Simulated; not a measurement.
**CH₅B₂NS: a spread of methods and bases**

Aim: run CH₅B₂NS under a spread of inputs, and see what each costs and gives.

Program: an electronic-structure code, Gaussian basis. Level of theory: the settings change from run to run. These are calculated values, not measurements.

### 1 The relaxed structure

An earlier PBE0-D4 in a triple-zeta def2 set relaxation fixed the geometry.

SMILES `BNBC=S`, 10 atoms, charge 0, spin multiplicity 1.

Atoms are counted from 1 here; the program's logs count them from 0.

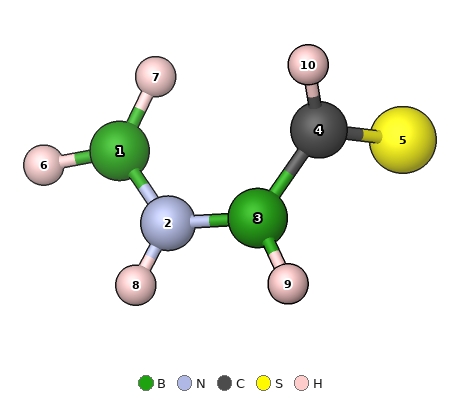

The geometry (boron green, nitrogen light blue, carbon dark grey, sulfur yellow, hydrogen pink); atoms are numbered from 1 in the order of the file.

As a file:

```
B    -1.5004   -0.4650    0.4017
N    -0.1478   -0.7636    0.6871
B     0.9974   -0.0647    0.2146
C     0.8819    1.0869   -0.8267
S     1.3359    0.6726   -2.3209
H    -2.3659   -1.1349    0.8824
H    -1.7466    0.4620   -0.3110
H     0.0326   -1.5482    1.2976
H     2.0833   -0.3902    0.5978
H     0.5128    2.0940   -0.6197
```

### 2 wB97X-V/ANO-RCC-VTZP

Options: atoms shaken by 0.15 Å.

Contents of in.yaml:

```yaml
crystal:
  periodic: [false, false, false]
  atoms:
    - {symbol: B, position_ang: [-1.162773, -0.333786, 0.251016]}
    - {symbol: N, position_ang: [-0.093063, -0.872745, 0.522501]}
    - {symbol: B, position_ang: [0.906948, 0.009068, 0.189610]}
    - {symbol: C, position_ang: [0.734837, 1.078156, -0.554846]}
    - {symbol: S, position_ang: [1.523568, 0.638933, -2.289060]}
    - {symbol: H, position_ang: [-2.287159, -1.300623, 0.976533]}
    - {symbol: H, position_ang: [-1.844614, 0.549725, -0.318361]}
    - {symbol: H, position_ang: [0.301359, -1.446234, 1.754766]}
    - {symbol: H, position_ang: [2.298467, -0.493631, 0.619861]}
    - {symbol: H, position_ang: [0.377713, 2.352094, -0.630159]}
basis:
  gaussian: {orbitals: ANO-RCC-VTZP}
hamiltonian: {xc: {name: wB97X-V}}
```

Started as:

```sh
> dft run in.yaml --threads 2 --pin off --events-out ev --progress --plain --max-ram 4352MiB
```

What it wrote:

```text
Functional definition: wB97X-V
  name "wB97X-V"
  cite "Mardirossian & Head-Gordon, Phys. Chem. Chem. Phys. 16, 9904 (2014) doi:10.1039/C3CP54374A"
  cite "Becke, J. Chem. Phys. 107, 8554 (1997) doi:10.1063/1.475007"
  cite "Vydrov & Van Voorhis, J. Chem. Phys. 133, 244103 (2010) doi:10.1063/1.3521275"
  parameter omega = 0.3/bohr
  parameter cx = 0.167
  parameter cx1 = 0.603
  parameter cx2 = 1.194
  parameter css0 = 0.556
  parameter css1 = -0.257
  parameter cos0 = 1.219
  parameter cos1 = -1.850
  parameter b = 6.0
  parameter c = 0.01
  exchange = spin_sum(e_x_unif_sr(omega)*poly(b97_u_x, 1 - cx, cx1, cx2)) + cx*exact_x_sr(omega) + exact_x_lr(omega)
  correlation = spin_sum(e_c_pw_same_spin*poly(b97_u_same, css0, css1))
      + integral(e_c_pw_opposite_spin*poly(b97_u_opposite, cos0, cos1)) + vv10(b, c)
1617 factors; their error is unknown
398 factors; integrals over basis functions are off by at most 1.7e-5 eV
mean field evaluation 1: about -14813.3538 eV, gradient 4.8e1 eV
mean field evaluation 2: about -14812.9197 eV, gradient 5.1e1 eV
mean field evaluation 4: about -14818.2093 eV, gradient 5.3e0 eV
mean field evaluation 8: about -14818.2903 eV, gradient 1.2e-1 eV
mean field evaluation 16: about -14818.3185 eV, gradient 2.4e-3 eV
mean field -14818.31853454 eV, -544.5631619274 hartree, gradient 3.1e-5 eV, S^2 0.000000; 0 other end points of the search recorded, 0 dependent functions left out
reference -14818.31853073 eV, -544.5631617874 hartree; 22, 22 occupied and 202, 202 virtual orbitals, 1617 factors
Total energy: -14818.31853073 eV, -544.5631617874 hartree
Relativity: scalar
```

It took 19 s on 2 threads of Arm Neoverse V2, shared host; peak memory 0.71 GiB.

### 3 wB97M-V/pcseg-2

Set apart from the defaults: a grid of angular degree 47, the search for lower states set to off.

Contents of in.yaml:

```yaml
crystal:
  periodic: [false, false, false]
  atoms:
    - {symbol: B, position_ang: [-1.500424, -0.464992, 0.401704]}
    - {symbol: N, position_ang: [-0.147768, -0.763634, 0.687059]}
    - {symbol: B, position_ang: [0.997433, -0.064660, 0.214603]}
    - {symbol: C, position_ang: [0.881852, 1.086851, -0.826708]}
    - {symbol: S, position_ang: [1.335943, 0.672573, -2.320866]}
    - {symbol: H, position_ang: [-2.365873, -1.134860, 0.882413]}
    - {symbol: H, position_ang: [-1.746643, 0.461973, -0.310997]}
    - {symbol: H, position_ang: [0.032592, -1.548215, 1.297553]}
    - {symbol: H, position_ang: [2.083250, -0.390186, 0.597798]}
    - {symbol: H, position_ang: [0.512839, 2.093952, -0.619661]}
basis:
  gaussian: {orbitals: pcseg-2, final_grid: {core_spheres: 20, valence_spheres: 16, degree: 47}}
hamiltonian: {xc: {name: wB97M-V}}
scf: {lower_state_search: off}
output: {forces: true}
```

Launched as before.

What it wrote:

```text
Functional definition: wB97M-V
  name "wB97M-V"
  cite "Mardirossian & Head-Gordon, J. Chem. Phys. 144, 214110 (2016) doi:10.1063/1.4952647"
  cite "Becke, J. Chem. Phys. 107, 8554 (1997) doi:10.1063/1.475007"
  cite "Vydrov & Van Voorhis, J. Chem. Phys. 133, 244103 (2010) doi:10.1063/1.3521275"
  # Of w^i u^j: cxij and so on, Table III.
  parameter omega = 0.3/bohr
  parameter cx = 0.15
  parameter cx01 = 1.007
  parameter cx10 = 0.259
  parameter css00 = 0.443
  parameter css04 = -1.437
  parameter css10 = -4.535
  parameter css20 = -3.390
  parameter css43 = 4.278
  parameter cos00 = 1.000
  parameter cos10 = 1.358
  parameter cos20 = 2.924
  parameter cos21 = -8.812
  parameter cos60 = -1.390
  parameter cos61 = 9.142
  parameter b = 6.0
  parameter c = 0.01
  gx(w, u) = 1 - cx + cx01*u + cx10*w
  gss(w, u) = css00 + css04*u^4 + css10*w + css20*w^2 + css43*w^4*u^3
  gos(w, u) = cos00 + cos10*w + (cos20 + cos21*u)*w^2 + (cos60 + cos61*u)*w^6
  exchange = spin_sum(e_x_unif_sr(omega)*gx(b97_w, b97_u_x)) + cx*exact_x_sr(omega) + exact_x_lr(omega)
  correlation = spin_sum(e_c_pw_mod_same_spin*gss(b97_w, b97_u_same))
      + integral(e_c_pw_mod_opposite_spin*gos(b97_w_opposite, b97_u_opposite)) + vv10(b, c)
these checks for a lower state are left out or cut short: stability, starts, cluster_reference, orbital_swaps, neighbouring_geometries, increment
1183 factors; their error is unknown
297 factors; integrals over basis functions are off by at most 1.1e-5 eV
mean field evaluation 1: about -14791.1753 eV, gradient 5.1e1 eV
mean field evaluation 2: about -14791.1658 eV, gradient 5.1e1 eV
mean field evaluation 4: about -14796.5156 eV, gradient 2.0e0 eV
mean field evaluation 8: about -14796.5266 eV, gradient 4.0e-2 eV
mean field evaluation 16: about -14796.4993 eV, gradient 4.1e-4 eV
mean field -14796.49929768 eV, -543.7613197622 hartree, gradient 1.1e-6 eV, S^2 0.000000; 0 other end points of the search recorded, 0 dependent functions left out
the calculation of the forces begins
reference -14796.49935994 eV, -543.7613220503 hartree; 22, 22 occupied and 202, 202 virtual orbitals, 1183 factors
Total energy: -14796.49935994 eV, -543.7613220503 hartree
Atom 0 at    -1.500424    -0.464992     0.401704 Å, force    -0.211889     0.044454    -0.041451 eV/Å
Atom 1 at    -0.147768    -0.763634     0.687059 Å, force     0.051907    -0.089034     0.076829 eV/Å
Atom 2 at     0.997433    -0.064660     0.214603 Å, force     0.178388    -0.077753     0.157974 eV/Å
Atom 3 at     0.881852     1.086851    -0.826708 Å, force    -0.023460     0.112198    -0.100425 eV/Å
Atom 4 at     1.335943     0.672573    -2.320866 Å, force    -0.020811     0.071935     0.023347 eV/Å
Atom 5 at    -2.365873    -1.134860     0.882413 Å, force     0.115822     0.084772    -0.061865 eV/Å
Atom 6 at    -1.746643     0.461973    -0.310997 Å, force     0.031519    -0.114934     0.088881 eV/Å
Atom 7 at     0.032592    -1.548215     1.297553 Å, force    -0.019119     0.067746    -0.050101 eV/Å
Atom 8 at     2.083250    -0.390186     0.597798 Å, force    -0.145592     0.033460    -0.052501 eV/Å
Atom 9 at     0.512839     2.093952    -0.619661 Å, force     0.043235    -0.132843    -0.040690 eV/Å
Dipole moment:    -0.067464    -0.071653     0.472982 e Å
Checks for a lower state left out: stability, starts, cluster_reference, orbital_swaps, neighbouring_geometries, increment
```

It took 9.5 s on 2 threads of Arm Neoverse V2, shared host; peak memory 0.6 GiB.

Largest force 0.251 eV/Å, dipole 2.32 D.

### 4 rPW86-PBE/def2-mTZVP

This run has atoms shaken by 0.15 Å, the search for lower states set to light.

Contents of in.yaml:

```yaml
crystal:
  periodic: [false, false, false]
  atoms:
    - {symbol: B, position_ang: [-1.364475, -0.448549, 0.257241]}
    - {symbol: N, position_ang: [-0.097967, -0.944377, 0.760240]}
    - {symbol: B, position_ang: [1.245377, -0.254168, 0.185114]}
    - {symbol: C, position_ang: [0.796910, 0.973957, -0.920647]}
    - {symbol: S, position_ang: [1.193975, 0.414245, -2.205327]}
    - {symbol: H, position_ang: [-2.363034, -1.354888, 0.846143]}
    - {symbol: H, position_ang: [-1.486819, 0.439280, -0.210781]}
    - {symbol: H, position_ang: [-0.051215, -1.690870, 1.330025]}
    - {symbol: H, position_ang: [1.964971, -0.254593, 0.621802]}
    - {symbol: H, position_ang: [0.117724, 2.118818, -0.671606]}
basis:
  gaussian: {orbitals: def2-mTZVP}
hamiltonian: {xc: {name: rPW86-PBE}}
scf: {lower_state_search: light}
output: {forces: true}
```

Launched as before.

What it wrote:

```text
Functional definition: rPW86-PBE
  name "rPW86-PBE"
  cite "Murray, Lee & Langreth, J. Chem. Theory Comput. 5, 2754 (2009) doi:10.1021/ct900365q"
  cite "Perdew, Burke & Ernzerhof, Phys. Rev. Lett. 77, 3865 (1996) doi:10.1103/PhysRevLett.77.3865"
  parent pbe
  exchange = rpw86_x
  correlation = pbe_c
1116 factors; their error is unknown
mean field evaluation 1: about -14789.8384 eV, gradient 9.3e1 eV
mean field evaluation 2: about -14682.6814 eV, gradient 2.0e2 eV
mean field evaluation 4: about -14805.3850 eV, gradient 4.8e1 eV
mean field evaluation 8: about -14810.6528 eV, gradient 2.2e-1 eV
mean field evaluation 16: about -14810.6194 eV, gradient 1.5e-3 eV
mean field -14810.61941991 eV, -544.2802246832 hartree, gradient 2.0e-5 eV, S^2 0.000000; 0 other end points of the search recorded, 0 dependent functions left out
the calculation of the forces begins
reference -14810.61954106 eV, -544.2802291355 hartree; 22, 22 occupied and 91, 91 virtual orbitals, 1116 factors
Total energy: -14810.61954106 eV, -544.2802291355 hartree
Atom 0 at    -1.364475    -0.448549     0.257241 Å, force    -0.213530    -9.008455     6.314283 eV/Å
Atom 1 at    -0.097967    -0.944377     0.760240 Å, force     1.971543     5.437845    -5.211206 eV/Å
Atom 2 at     1.245377    -0.254168     0.185114 Å, force   -23.263694     1.983107   -10.009041 eV/Å
Atom 3 at     0.796910     0.973957    -0.920647 Å, force    -3.374515     4.601965    11.519244 eV/Å
Atom 4 at     1.193975     0.414245    -2.205327 Å, force     2.941716    -3.853016    -9.810280 eV/Å
Atom 5 at    -2.363034    -1.354888     0.846143 Å, force     1.491879     2.192424    -1.557782 eV/Å
Atom 6 at    -1.486819     0.439280    -0.210781 Å, force    -1.020432     5.618586    -3.481139 eV/Å
Atom 7 at    -0.051215    -1.690870     1.330025 Å, force     0.205564    -3.401851     2.385697 eV/Å
Atom 8 at     1.964971    -0.254593     0.621802 Å, force    19.387555    -0.659851    10.563596 eV/Å
Atom 9 at     0.117724     2.118818    -0.671606 Å, force     1.873914    -2.910754    -0.713371 eV/Å
Dipole moment:     0.290272     0.005279     0.058816 e Å
```

Wall time 4.1 s (2 threads of Arm Neoverse V2, shared host).

Largest force 25.403 eV/Å, dipole 1.42 D.

### 5 SVWN5/def2-TZVPD

Options: charge +1, multiplicity 2, a point charge of 1.00 e beside it, the search for lower states set to off.

Contents of in.yaml:

```yaml
crystal:
  periodic: [false, false, false]
  atoms:
    - {symbol: B, position_ang: [-1.500424, -0.464992, 0.401704]}
    - {symbol: N, position_ang: [-0.147768, -0.763634, 0.687059]}
    - {symbol: B, position_ang: [0.997433, -0.064660, 0.214603]}
    - {symbol: C, position_ang: [0.881852, 1.086851, -0.826708]}
    - {symbol: S, position_ang: [1.335943, 0.672573, -2.320866]}
    - {symbol: H, position_ang: [-2.365873, -1.134860, 0.882413]}
    - {symbol: H, position_ang: [-1.746643, 0.461973, -0.310997]}
    - {symbol: H, position_ang: [0.032592, -1.548215, 1.297553]}
    - {symbol: H, position_ang: [2.083250, -0.390186, 0.597798]}
    - {symbol: H, position_ang: [0.512839, 2.093952, -0.619661]}
basis:
  gaussian: {orbitals: def2-TZVPD, point_charges: [{charge: 1.00, position_ang: [5.044, 0.957, -0.610]}]}
total_charge: 1
magnetization: {spin_polarized: true, initial_magnetization: 1}
hamiltonian: {xc: {name: SVWN5}}
scf: {lower_state_search: off}
output: {forces: true}
```

Launched as before.

What it wrote:

```text
Functional definition: SVWN5
  name "SVWN5"
  cite "Dirac, Proc. Camb. Phil. Soc. 26, 376 (1930) doi:10.1017/S0305004100016108"
  cite "Slater, Phys. Rev. 81, 385 (1951) doi:10.1103/PhysRev.81.385"
  cite "Vosko, Wilk & Nusair, Can. J. Phys. 58, 1200 (1980) doi:10.1139/p80-159"
  exchange = slater_x
  correlation = vwn5_c
these checks for a lower state are left out or cut short: stability, starts, cluster_reference, orbital_swaps, neighbouring_geometries, increment
1231 factors; their error is unknown
mean field evaluation 1: about -14675.6163 eV, gradient 8.7e1 eV
mean field evaluation 2: about -14221.3112 eV, gradient 2.4e2 eV
mean field evaluation 4: about -14642.2646 eV, gradient 8.1e1 eV
mean field evaluation 8: about -14711.8030 eV, gradient 4.9e0 eV
mean field evaluation 16: about -14712.0649 eV, gradient 2.8e-2 eV
mean field -14712.06486526 eV, -540.6584116025 hartree, gradient 3.5e-6 eV, S^2 0.753270; 0 other end points of the search recorded, 0 dependent functions left out
the calculation of the forces begins
reference -14712.06492164 eV, -540.6584136744 hartree; 22, 21 occupied and 217, 218 virtual orbitals, 1231 factors
Total energy: -14712.06492164 eV, -540.6584136744 hartree
Atom 0 at    -1.500424    -0.464992     0.401704 Å, force     0.082131    -0.303089     0.203256 eV/Å
Atom 1 at    -0.147768    -0.763634     0.687059 Å, force     0.940409     1.399792    -1.153505 eV/Å
Atom 2 at     0.997433    -0.064660     0.214603 Å, force    -1.054871    -1.072345     1.009701 eV/Å
Atom 3 at     0.881852     1.086851    -0.826708 Å, force     0.244905    -0.855212    -1.381310 eV/Å
Atom 4 at     1.335943     0.672573    -2.320866 Å, force    -0.450523     0.429333     0.626205 eV/Å
Atom 5 at    -2.365873    -1.134860     0.882413 Å, force    -0.306878    -0.115306    -0.031429 eV/Å
Atom 6 at    -1.746643     0.461973    -0.310997 Å, force    -0.103381     0.431903    -0.230540 eV/Å
Atom 7 at     0.032592    -1.548215     1.297553 Å, force     0.196877    -0.551254     0.695528 eV/Å
Atom 8 at     2.083250    -0.390186     0.597798 Å, force     0.295417     0.037102    -0.022178 eV/Å
Atom 9 at     0.512839     2.093952    -0.619661 Å, force    -0.275168     0.574990     0.216629 eV/Å
Dipole moment:    -0.349813     0.033159     0.118498 e Å
Checks for a lower state left out: stability, starts, cluster_reference, orbital_swaps, neighbouring_geometries, increment
```

Wall time 3.3 s (2 threads of Arm Neoverse V2, shared host).

Largest force 2.043 eV/Å, ⟨S²⟩ 0.753.

### 6 B97/STO-3G

Set apart from the defaults: charge -1, multiplicity 2.

in.yaml: that of step 5 with these lines changed.

```diff
@@ -14,7 +14,5 @@
 basis:
-  gaussian: {orbitals: def2-TZVPD, point_charges: [{charge: 1.00, position_ang: [5.044, 0.957, -0.610]}]}
-total_charge: 1
+  gaussian: {orbitals: STO-3G}
+total_charge: -1
 magnetization: {spin_polarized: true, initial_magnetization: 1}
-hamiltonian: {xc: {name: SVWN5}}
-scf: {lower_state_search: off}
-output: {forces: true}
+hamiltonian: {xc: {name: B97}}
```

Launched as before.

What it wrote:

```text
Functional definition: B97
  name "B97"
  cite "Becke, J. Chem. Phys. 107, 8554 (1997) doi:10.1063/1.475007"
  parameter cx = 0.1943
  parameter cx0 = 0.8094
  parameter cx1 = 0.5073
  parameter cx2 = 0.7481
  parameter css0 = 0.1737
  parameter css1 = 2.3487
  parameter css2 = -2.4868
  parameter cos0 = 0.9454
  parameter cos1 = 0.7471
  parameter cos2 = -4.5961
  exchange = spin_sum(e_x_unif_s*poly(b97_u_x, cx0, cx1, cx2)) + cx*exact_x
  correlation = spin_sum(e_c_pw_same_spin*poly(b97_u_same, css0, css1, css2))
      + integral(e_c_pw_opposite_spin*poly(b97_u_opposite, cos0, cos1, cos2))
441 factors; integrals over basis functions are off by at most 4.6e-5 eV
mean field evaluation 1: about -14620.7849 eV, gradient 1.2e1 eV
mean field evaluation 2: about -14606.5544 eV, gradient 4.1e1 eV
mean field evaluation 4: about -14622.0097 eV, gradient 4.8e0 eV
mean field evaluation 8: about -14622.2422 eV, gradient 8.0e-2 eV
mean field evaluation 16: about -14622.1811 eV, gradient 4.9e-4 eV
mean field -14622.18112161 eV, -537.3552449489 hartree, gradient 7.7e-5 eV, S^2 0.767447; 0 other end points of the search recorded, 0 dependent functions left out
reference -14622.18113687 eV, -537.3552455096 hartree; 23, 22 occupied and 11, 12 virtual orbitals, 441 factors
Total energy: -14622.18113687 eV, -537.3552455096 hartree
```

Wall time 2.7 s (2 threads of Arm Neoverse V2, shared host).

⟨S²⟩ 0.767.

### 7 PBE0/cc-pVTZ

Options: finite nuclei.

in.yaml: that of step 6 with these lines changed.

```diff
@@ -14,5 +14,4 @@
 basis:
-  gaussian: {orbitals: STO-3G}
-total_charge: -1
-magnetization: {spin_polarized: true, initial_magnetization: 1}
-hamiltonian: {xc: {name: B97}}
+  gaussian: {orbitals: cc-pVTZ, nuclear_model: gaussian}
+hamiltonian: {xc: {name: PBE0}}
+output: {forces: true}
```

The command is unchanged.

What it wrote:

```text
Functional definition: PBE0
  name "PBE0"
  cite "Adamo & Barone, J. Chem. Phys. 110, 6158 (1999) doi:10.1063/1.478522"
  cite "Perdew, Burke & Ernzerhof, Phys. Rev. Lett. 77, 3865 (1996) doi:10.1103/PhysRevLett.77.3865"
  parent pbe
  parameter a = 0.25
  parameter kappa = 0.804
  parameter beta = 0.06672455060314922
  exchange = (1 - a)*pbe_x(kappa = kappa, mu = beta*pi^2/3) + a*exact_x
  correlation = pbe_c(beta = beta)
1359 factors; their error is unknown
mean field evaluation 1: about -14781.1658 eV, gradient 6.3e1 eV
mean field evaluation 2: about -14766.0527 eV, gradient 9.6e1 eV
mean field evaluation 4: about -14789.8336 eV, gradient 7.3e0 eV
mean field evaluation 8: about -14789.9703 eV, gradient 3.3e-1 eV
mean field evaluation 16: about -14789.9705 eV, gradient 7.6e-5 eV
mean field -14789.97048118 eV, -543.5213901814 hartree, gradient 4.5e-5 eV, S^2 0.000000; 0 other end points of the search recorded, 0 dependent functions left out
the calculation of the forces begins
reference -14789.97051302 eV, -543.5213913516 hartree; 22, 22 occupied and 202, 202 virtual orbitals, 1359 factors
Total energy: -14789.97051302 eV, -543.5213913516 hartree
Atom 0 at    -1.500424    -0.464992     0.401704 Å, force    -0.051659     0.005052    -0.000043 eV/Å
Atom 1 at    -0.147768    -0.763634     0.687059 Å, force     0.005491    -0.048125     0.042079 eV/Å
Atom 2 at     0.997433    -0.064660     0.214603 Å, force     0.039249     0.003193     0.007779 eV/Å
Atom 3 at     0.881852     1.086851    -0.826708 Å, force    -0.058636     0.086179     0.183540 eV/Å
Atom 4 at     1.335943     0.672573    -2.320866 Å, force     0.068109    -0.042266    -0.204772 eV/Å
Atom 5 at    -2.365873    -1.134860     0.882413 Å, force     0.011932     0.009588    -0.006742 eV/Å
Atom 6 at    -1.746643     0.461973    -0.310997 Å, force     0.001131    -0.017433     0.012916 eV/Å
Atom 7 at     0.032592    -1.548215     1.297553 Å, force    -0.007492     0.023117    -0.019539 eV/Å
Atom 8 at     2.083250    -0.390186     0.597798 Å, force    -0.017707     0.002588    -0.005775 eV/Å
Atom 9 at     0.512839     2.093952    -0.619661 Å, force     0.009582    -0.021893    -0.009444 eV/Å
Dipole moment:    -0.061316    -0.066853     0.461823 e Å
```

It took 4.9 s on 2 threads of Arm Neoverse V2, shared host; peak memory 0.59 GiB.

Largest force 0.220 eV/Å, dipole 2.26 D.

### 8 revPBE0/6-31G*

This run has multiplicity 3, D4 dispersion.

in.yaml: that of step 7 with these lines changed.

```diff
@@ -14,4 +14,5 @@
 basis:
-  gaussian: {orbitals: cc-pVTZ, nuclear_model: gaussian}
-hamiltonian: {xc: {name: PBE0}}
+  gaussian: {orbitals: "6-31G*"}
+magnetization: {spin_polarized: true, initial_magnetization: 2}
+hamiltonian: {xc: {name: revPBE0}, dispersion: d4}
 output: {forces: true}
```

The command is unchanged.

What it wrote:

```text
Functional definition: revPBE0
  name "revPBE0"
  cite "Zhang & Yang, Phys. Rev. Lett. 80, 890 (1998) doi:10.1103/PhysRevLett.80.890"
  cite "Adamo & Barone, J. Chem. Phys. 110, 6158 (1999) doi:10.1063/1.478522"
  cite "Perdew, Burke & Ernzerhof, Phys. Rev. Lett. 77, 3865 (1996) doi:10.1103/PhysRevLett.77.3865"
  parameter a = 0.25
  parameter kappa = 1.245
  parameter beta = 0.06672455060314922
  exchange = (1 - a)*pbe_x(kappa = kappa, mu = beta*pi^2/3) + a*exact_x
  correlation = pbe_c(beta = beta)
891 factors; integrals over basis functions are off by at most 7.7e-4 eV
mean field evaluation 1: about -14785.0825 eV, gradient 3.7e1 eV
mean field evaluation 2: about -14776.6628 eV, gradient 5.4e1 eV
mean field evaluation 4: about -14791.1198 eV, gradient 2.6e0 eV
mean field evaluation 8: about -14791.4212 eV, gradient 3.6e-1 eV
mean field evaluation 16: about -14791.4229 eV, gradient 1.0e-3 eV
mean field -14791.42292288 eV, -543.5747664292 hartree, gradient 6.2e-5 eV, S^2 2.006324; 2 other end points of the search recorded, 0 dependent functions left out
the calculation of the forces begins
reference -14791.42295344 eV, -543.5747675523 hartree; 23, 21 occupied and 66, 68 virtual orbitals, 891 factors
Total energy: -14791.91894975 eV, -543.5929950805 hartree
Atom 0 at    -1.500424    -0.464992     0.401704 Å, force    -0.292430     0.117747    -0.136075 eV/Å
Atom 1 at    -0.147768    -0.763634     0.687059 Å, force     0.106378    -0.023015     0.147161 eV/Å
Atom 2 at     0.997433    -0.064660     0.214603 Å, force     0.079456     0.198646     0.146290 eV/Å
Atom 3 at     0.881852     1.086851    -0.826708 Å, force    -0.667620     0.786906     2.098877 eV/Å
Atom 4 at     1.335943     0.672573    -2.320866 Å, force     0.849756    -0.470003    -2.522241 eV/Å
Atom 5 at    -2.365873    -1.134860     0.882413 Å, force    -0.059492    -0.075214     0.064246 eV/Å
Atom 6 at    -1.746643     0.461973    -0.310997 Å, force    -0.028942    -0.001608    -0.026583 eV/Å
Atom 7 at     0.032592    -1.548215     1.297553 Å, force     0.034325    -0.080395     0.190854 eV/Å
Atom 8 at     2.083250    -0.390186     0.597798 Å, force     0.107890    -0.288501    -0.020015 eV/Å
Atom 9 at     0.512839     2.093952    -0.619661 Å, force    -0.129322    -0.164565     0.057486 eV/Å
Dipole moment:    -0.015583    -0.074716     0.273072 e Å
```

Wall time 3.5 s (2 threads of Arm Neoverse V2, shared host).

Largest force 2.703 eV/Å, dipole 1.36 D, ⟨S²⟩ 2.006.

(Continued in part 2 of 2.)
